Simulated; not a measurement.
**Run report: WI$_{2}$O$_{2}$, single-point calculation**

The run: single-point calculation of WI$_{2}$O$_{2}$ (Immm, 5 atoms in the cell). Method and program: DFT LDA, scalar-relativistic, plane waves, PAW, no spin polarisation.

The structure derives from an entry of the Crystallography Open Database.

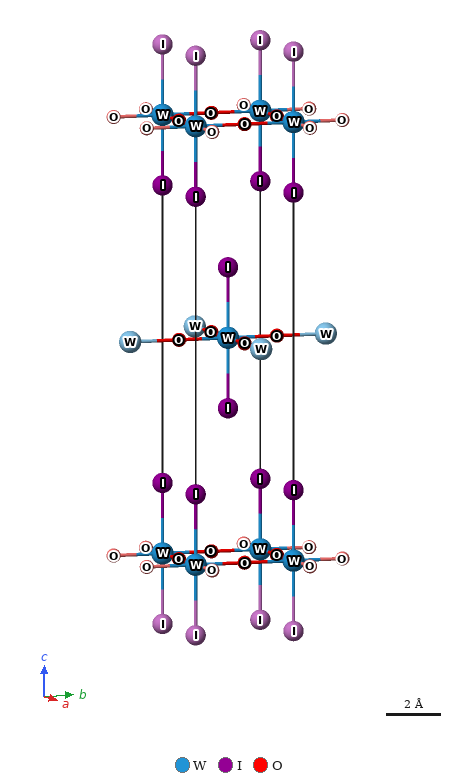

The input geometry (ball-and-stick view of the cell 2 times as large as that of the calculation, set on its symmetry axes, seen slightly off an axis; neighbours outside the cell are drawn fainter).

**Input file**
```yaml
crystal:
  lattice:
    - [-1.8742, 1.95245, 8.31415]
    - [1.8742, -1.95245, 8.31415]
    - [1.8742, 1.95245, -8.31415]
  atoms:
    - { symbol: W, position: [0.0, 0.0, 0.0] }
    - { symbol: I, position: [0.16072, 0.16072, 0.0] }
    - { symbol: I, position: [0.83928, 0.83928, 0.0] }
    - { symbol: O, position: [0.5, 0.0, 0.5] }
    - { symbol: O, position: [0.0, 0.5, 0.5] }
basis:
  ecutwfc: 420
kpoints:
  mp_grid: { grid: [6, 6, 6] }
hamiltonian:
  xc: lda
scf:
  occupations: { method: gaussian, width: 0.1 }
output:
  forces: true
  stress: true
  eigenvalues: true
```

Launch command:
```bash
dft run input.yaml --threads 1 --pin off --max-ram 1228MiB --backend cpu --events-out ev --progress --plain --runs-dir out
```

**Log**
```
basis.fft_grid_basis auto: the FFT boxes are laid along the combinations [[1, 0, 1], [0, 1, 1], [0, 0, 1]] of the cell's own vectors, 3.905, 3.748 and 8.744 Å long. The dense box has 27×27×60 points. Along the cell's own vectors, as sized, it would have 60×60×60, 4.94 times as many. Of the 8 symmetry operations that the crystal satisfies within crystal.symmetry.tolerance (time reversal apart; of a slab, those that keep its plane) the dense box along the cell's own vectors carries 8, and the one as laid loses 6 of those. basis.fft_grid_basis: typed keeps the cell's own vectors: state it where this run's energies or levels are differenced outside the engine with another run's, or held beside a run that keeps those vectors.
Engine: dft, x86_64-unknown-linux-gnu
Pseudopotentials: kind: paw
Pseudopotential: W, paw, valence charge 14, recommended cutoff 420 eV (normal), W.paw
Pseudopotential: I, paw, valence charge 17, recommended cutoff 420 eV (normal), I.paw
Pseudopotential: O, paw, valence charge 6, recommended cutoff 420 eV (normal), O.paw
Functional definition: SPW92
  exchange = slater_x
  correlation = pw_c
Crystal: 5 atoms, lattice volume = 121.695 Å³
Basis set: ecut = 420 eV, 2383 PW (Γ), FFT grids on a1+a3, a2+a3, a3
Bands: 36, of which v1, the nominal top of the filled ones, is band 30 counted from 1 (29 counted from 0)
Symmetry: 8 space group operations
Space group: Immm (ITA 71), of the structure as read, at distance tolerance 5.0e-5 Å
k-points: 46 of 216
Non-local potential: W, projectors of the file, l = 0: 3, l = 1: 2, l = 2: 2, l = 3: 1
Non-local potential: I, projectors of the file, l = 0: 2, l = 1: 2, l = 2: 2, l = 3: 2
Non-local potential: O, projectors of the file, l = 0: 2, l = 1: 2, l = 2: 1
PAW form: soft (Blöchl's): semilocal exchange-correlation on the pseudo side does not see the compensation charge
PAW frozen core: W, regenerated for the run's functional, and the local potential with it (the file was generated under x = pbe(κ = 0.804, μ = 0.2195149727645171), c = pbe(β = 0.06672455060314922))
PAW frozen core: I, regenerated for the run's functional, and the local potential with it (the file was generated under x = pbe(κ = 0.804, μ = 0.2195149727645171), c = pbe(β = 0.06672455060314922))
PAW frozen core: O, regenerated for the run's functional, and the local potential with it (the file was generated under x = pbe(κ = 0.804, μ = 0.2195149727645171), c = pbe(β = 0.06672455060314922))
PAW one-centre angular grid: W, 590 points (default); XC on 64 Gauss nodes
PAW one-centre angular grid: I, 590 points (default); XC on 64 Gauss nodes
PAW one-centre angular grid: O, 110 points (default); XC on 64 Gauss nodes
Initial density: superposition of atomic densities (neutral atoms: chi_scale 0, normalization atom), corrected by the library's trained network
Initial wavefunctions: pseudopotential atomic-orbital guess
Functional: x = slater, c = lda
SCF iter   1: F=—  HF=-25953.294775 eV  |F-HF|=—  |Δ(HF+E_count)|=         —  Δρ=1.27e-2  dr2=2.26e-1  ethr=1.77e-3  ⟨swp⟩=7.3  Hψ=7308  notcnv=0
preconditioner: auto → LDOS  [metal: Δε(μ)=0.065 eV  Ē_g=9.951 eV  σ=0.100 eV  W_gap=0.35  n_scr=26 (ndim 8)  ℏωp=19.0 eV  f_vac=0.100  D(μ)=0.78/eV (n_scr^D=2)  β→1.0]
SCF iter   2: F=—  HF=-25953.691224 eV  |F-HF|=—  |Δ(HF+E_count)|=   3.96e-1  Δρ=3.89e-2  dr2=2.42e0  ethr=3.77e-4  ⟨swp⟩=3.0  Hψ=3356  notcnv=0  defer=85  recentre
SCF iter   3: F=—  HF=-25953.255280 eV  |F-HF|=—  |Δ(HF+E_count)|=   4.36e-1  Δρ=3.41e-3  dr2=2.22e-2  ethr=3.77e-4  ⟨swp⟩=3.0  Hψ=3121  notcnv=0  defer=25
SCF iter   4: F=—  HF=-25953.253291 eV  |F-HF|=—  |Δ(HF+E_count)|=   1.99e-3  Δρ=1.96e-3  dr2=8.59e-3  ethr=3.70e-5  ⟨swp⟩=2.0  Hψ=2304  notcnv=0  defer=42
SCF iter   5: F=—  HF=-25953.252194 eV  |F-HF|=—  |Δ(HF+E_count)|=   1.10e-3  Δρ=6.82e-4  dr2=5.66e-4  ethr=1.43e-5  ⟨swp⟩=1.6  Hψ=1638  notcnv=0  defer=42
SCF iter   6: F=—  HF=-25953.252101 eV  |F-HF|=—  |Δ(HF+E_count)|=   9.30e-5  Δρ=2.13e-4  dr2=1.04e-4  ethr=9.44e-7  ⟨swp⟩=2.0  Hψ=2233  notcnv=0  defer=42
SCF iter   7: F=—  HF=-25953.252082 eV  |F-HF|=—  |Δ(HF+E_count)|=   1.87e-5  Δρ=9.53e-5  dr2=1.37e-5  ethr=1.74e-7  ⟨swp⟩=2.0  Hψ=1995  notcnv=0  defer=42
SCF iter   8: F=—  HF=-25953.252078 eV  |F-HF|=—  |Δ(HF+E_count)|=   4.07e-6  Δρ=2.52e-5  dr2=4.52e-7  ethr=2.28e-8  ⟨swp⟩=1.5  Hψ=1607  notcnv=0  defer=42
SCF iter   9: F=-25953.252078 eV  HF=-25953.252078 eV  |F-HF|=7.72e-9  |Δ(HF+E_count)|=  1.31e-10  Δρ=6.48e-6  dr2=3.03e-8  ethr=1.67e-10  ⟨swp⟩=12.0  Hψ=7735  notcnv=0
SCF 1 converged in 9 iterations: F = -25953.252078 eV  dr2 = 3.03e-8
  greatest PAW one-centre occupation: 1.000 electrons in one spin orbital (limit 2), on the W atom at site 0 (counted from 0), in its partial waves of l = 0
```

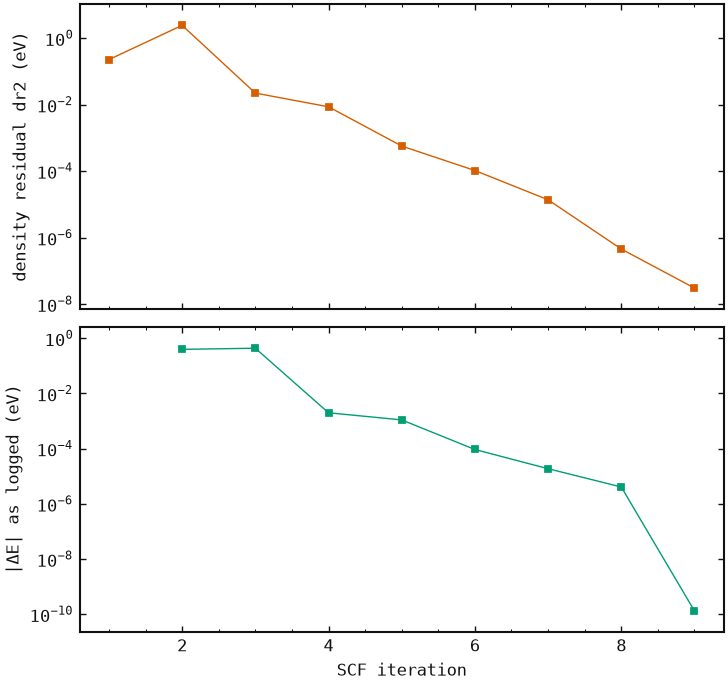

Convergence of the self-consistent field: density residual dr2 and size of the energy change against the SCF iteration. The residual comes down, with one marked jump up, by a factor of about 10, at step 2.

```
SCF converged after 9 iterations
Free energy (F): -25953.252078 eV
Harris-Foulkes:  -25953.252078 eV  (|F-HF|=7.72e-9)
Internal energy: -25953.248240 eV  (E = F + TS)
E sigma→0 (E₀):  -25953.250159 eV
Entropy (-TS):   -0.003838 eV (-0.768 meV/atom)
Fermi energy:    6.857195 eV
--- Per-component energies (eV) ---
  E_band       = -1081.311188
  E_kinetic    = 1171.239528
  E_local      = -6509.256605  (includes V_loc(G=0)·N_el)
  E_nonlocal   = -68.297798
  E_hartree    = 3020.992127
  E_xc         = -660.737480
  E_vxc        = -677.521956  (∫ρ·V_xc dr)
  E_paw        = -17921.392157  (= ΣΔE_a)
  E_vpaw       = -1039.462543  (= ΣTr[D̂ρ^β])
  E_aug_tail   = 0.005181  (compensation charges beyond the density's cutoff)
  E_ewald      = -4987.840462
  E_core_change = 2.039426  (= ΣΔE_core)
  E_smearing   = -0.003838  (= −TS)
  E_closure    = 0.000000  (closes the sum)
  Σ components = -25953.252078   (vs F -25953.252078, Δ=0.00e0)
--- Forces (eV/Å), atoms counted from 1 ---
  atom   1  W      0.00000000     0.00000000     0.00000000
  atom   2  I      0.00000000     0.00000000     0.06964895
  atom   3  I      0.00000000     0.00000000    -0.06964895
  atom   4  O      0.00000000     0.00000000    -0.00000000
  atom   5  O      0.00000000     0.00000000    -0.00000000
  max |Σ_I F_I| component: 1.39e-17 eV/Å
--- Stress (GPa, compression-positive) ---
       -0.014936       0.000000       0.000000
        0.000000     -10.705618       0.000000
        0.000000       0.000000      -0.242328
  P = ⅓ Tr σ = -3.6543 GPa (-36.543 kbar)
--- Band table (eV; the first three rows and the last of 46) ---
  k-point 0: bands = ["-68.8096", "-37.7525", "-37.7480", "-37.7206", "-37.7199", "-37.7084", "-37.7077", "-37.6531", "-37.6529", "-37.6515", "-37.6512", "-33.1577", "-33.0401", "-32.8779", "-12.8447", "-11.8661", "-6.1019", "-5.5406", "1.8594", "2.2398", "2.3562", "2.6037", "3.7207", "4.0149", "4.2934", "4.8253", "5.0033", "5.9528", "6.1809", "6.5155", "6.8323", "7.1581", "7.3647", "9.1224", "11.0449", "12.0717"]
  k-point 1: bands = ["-68.8095", "-37.7521", "-37.7476", "-37.7206", "-37.7202", "-37.7084", "-37.7078", "-37.6521", "-37.6519", "-37.6518", "-37.6516", "-33.1808", "-33.0526", "-32.8758", "-12.4518", "-11.6112", "-5.8999", "-5.4013", "1.3626", "1.4540", "1.7815", "2.0567", "2.4162", "2.6489", "4.1186", "5.1135", "5.3974", "5.5374", "5.7080", "6.0229", "7.3958", "7.6406", "7.8229", "9.4591", "12.8416", "13.5505"]
  k-point 2: bands = ["-68.8093", "-37.7514", "-37.7469", "-37.7208", "-37.7208", "-37.7083", "-37.7082", "-37.6523", "-37.6522", "-37.6500", "-37.6499", "-33.2265", "-33.0774", "-32.8717", "-11.5353", "-11.0229", "-5.4688", "-5.1185", "-0.9003", "-0.2116", "0.4858", "1.0737", "1.7371", "2.5265", "4.4331", "4.6658", "4.7053", "4.9220", "5.0777", "5.2540", "8.6006", "8.9533", "9.8497", "10.0821", "12.8067", "12.9373"]
  k-point 45: bands = ["-68.8096", "-37.7524", "-37.7480", "-37.7207", "-37.7198", "-37.7085", "-37.7075", "-37.6531", "-37.6529", "-37.6515", "-37.6512", "-33.1576", "-33.0400", "-32.8779", "-12.8446", "-11.8661", "-5.9591", "-5.7184", "1.8540", "2.3544", "2.6019", "2.9642", "3.6913", "4.0150", "4.2934", "4.5531", "4.9920", "5.1225", "5.9473", "6.1809", "6.3196", "7.6485", "7.8347", "9.7957", "11.1054", "12.9535"]
```

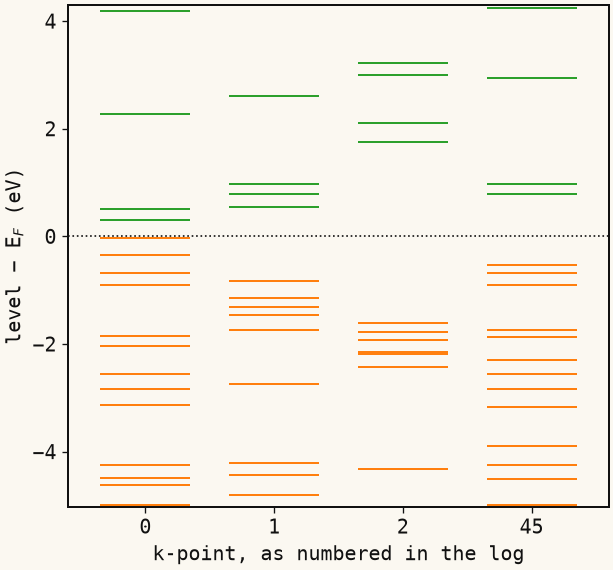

Kohn–Sham levels near the Fermi level (dotted) at the few k-points that the log prints; levels within 0.02 eV of each other stand side by side. The system is metallic on the full mesh.

**Key numbers**

- outcome: converged
- space group (tolerance 0.01 Å): Immm (71)
- electrons treated: 60
- free energy: −25953.2521 eV
- Fermi energy: 6.857 eV
- gap on the k-point mesh: none (metallic)
- pressure: −3.65 GPa
- largest force (length of the vector): 0.070 eV/Å
- hardware: 1 thread of an x86-64 CPU, shared host
- wall time: 11 s
- peak memory: 0.52 GiB

**Remarks**

Spin–orbit coupling is left out, which matters for W.
